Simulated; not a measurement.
# Mg2CdN2 (P-3m1): convergence test of the k-point mesh, by script

How fine a k-point mesh does Mg2CdN2 (P-3m1) need? Wanted for Mg2CdN2 (P-3m1): a convergence test of the k-point mesh.

All numbers are computed with the Python package of the program. Level of theory: DFT PBE, plane waves, PAW.

### 1 The structure

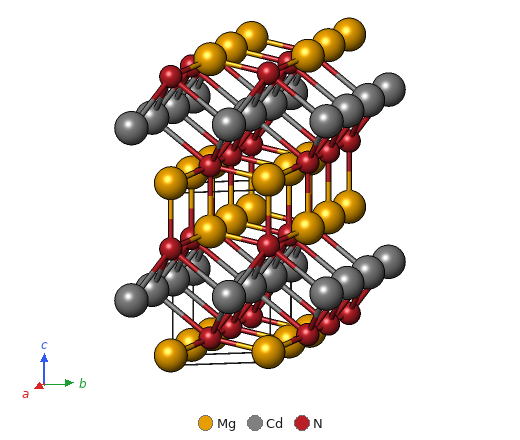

The starting structure, viewed slightly off an axis; magnesium amber, cadmium grey, nitrogen red. 3×2×2 cells are drawn. Atoms on cell faces are repeated.

The script holds or builds the structure itself.

### 2 The script

mg2cdn2.py

```python
'''Convergence of Mg2CdN2 with the k-point mesh.'''

import argparse
import warnings

import dft as az
import matplotlib.pyplot as plt

parser = argparse.ArgumentParser(description='Convergence of Mg2CdN2 with the k-point mesh.')
parser.add_argument('--xc', default='pbe', help='exchange-correlation functional')
args = parser.parse_args()


def main() -> None:
    warnings.simplefilter('ignore', az.DeckWarning)

    lattice = az.Lattice.of(
        (3.55288, 0.0, 0.0),
        (-1.77644, 3.07689, 0.0),
        (0.0, 0.0, 5.98383),
    )
    sites = [
        ('Mg', (2 / 3, 1 / 3, 0.15344)),
        ('Mg', (1 / 3, 2 / 3, 0.84656)),
        ('Cd', (0.0, 0.0, 0.5)),
        ('N', (2 / 3, 1 / 3, 0.77223)),
        ('N', (1 / 3, 2 / 3, 0.22777)),
    ]
    crystal = az.Crystal(lattice=lattice)
    for symbol, position in sites:
        crystal = crystal.atom(symbol, position)

    calc = (
        crystal.calculation()
        .functional(args.xc)
        .occupations(az.OccupationsMethod.FIXED)
    )

    rows = []
    for value in [0.9, 0.7, 0.55, 0.45, 0.35]:
        summary = calc.kpoints(spacing=value).run(threads=1, pin='off').report
        rows.append((value, summary['free_energy_ev'] / len(summary['lattice']['sites']), summary['n_iterations'], summary['n_kpoints']))

    print('spacing (1/A)   F/atom (eV)    iterations      k-points')
    for row in rows:
        print(f'{str(row[0]):>12s}  {row[1]:12.5f}  {row[2]:12d}  {row[3]:12d}')

    # the last row is the reference
    for row in rows[:-1]:
        shift = 1000 * (row[1] - rows[-1][1])
        print(f'{row[0]}: {shift:+.2f} meV/atom' + ('  (within 1 meV)' if abs(shift) < 1 else ''))
    plt.figure(figsize=(4.5, 3))
    plt.plot([str(row[0]) for row in rows], [1000 * (row[1] - rows[-1][1]) for row in rows], 'o-')
    plt.xlabel('spacing (1/A)')
    plt.ylabel('F - F(last) (meV/atom)')
    plt.tight_layout()
    plt.savefig('kconv.png', dpi=100)


if __name__ == '__main__':
    main()
```

### 3 Running it

Command:

```sh
$ python mg2cdn2.py
```

The program printed:

```text
spacing (1/A)   F/atom (eV)    iterations      k-points
         0.9   -2574.19266             6             6
         0.7   -2574.19266             6             6
        0.55   -2574.22061             6             8
        0.45   -2574.22666             6            12
        0.35   -2574.22902             6            24
0.9: +36.37 meV/atom
0.7: +36.37 meV/atom
0.55: +8.42 meV/atom
0.45: +2.36 meV/atom
```

Wall time 4.3 s (1 thread of Arm Neoverse V2, shared host); peak memory 0.42 GiB.

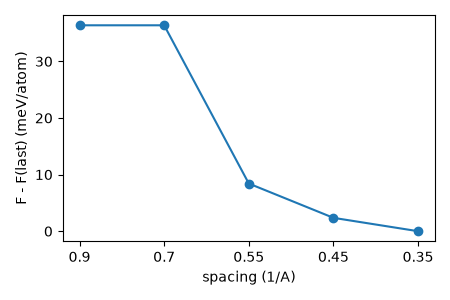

kconv.png, as the script drew it.

### 4 Run by run

One row for each of the 5 runs:

```tsv
run	k spacing	energy from run 5 (meV/atom)	gap on the mesh (eV)	SCF cycles	CPU time (s)
1	0.9	36.37	0.39	6	0.52
2	0.7	36.37	0.39	6	0.39
3	0.55	8.42	0.40	6	0.48
4	0.45	2.36	0.36	6	0.65
5	0.35	0.00	0.36	6	1.2
```

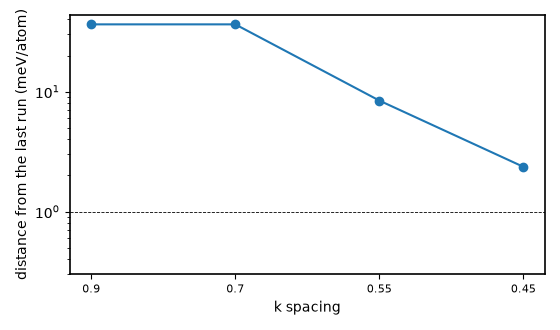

How far each run lies from the last one; the dashed line marks 1 meV/atom.

### 5 What came out

| quantity | value |
| --- | --- |
| runs compared | 5 |
| last run but one, from the last | +2.36 meV/atom |
| within 5 meV/atom of the last run from | 0.45 |

**Reading.** From k spacing 0.45 on it stays within 5 meV/atom of the last run, but not within 1. This cell is a computed structure, which may not be the phase found in nature. Shifts are counted from the finest mesh, which is itself no proven limit.
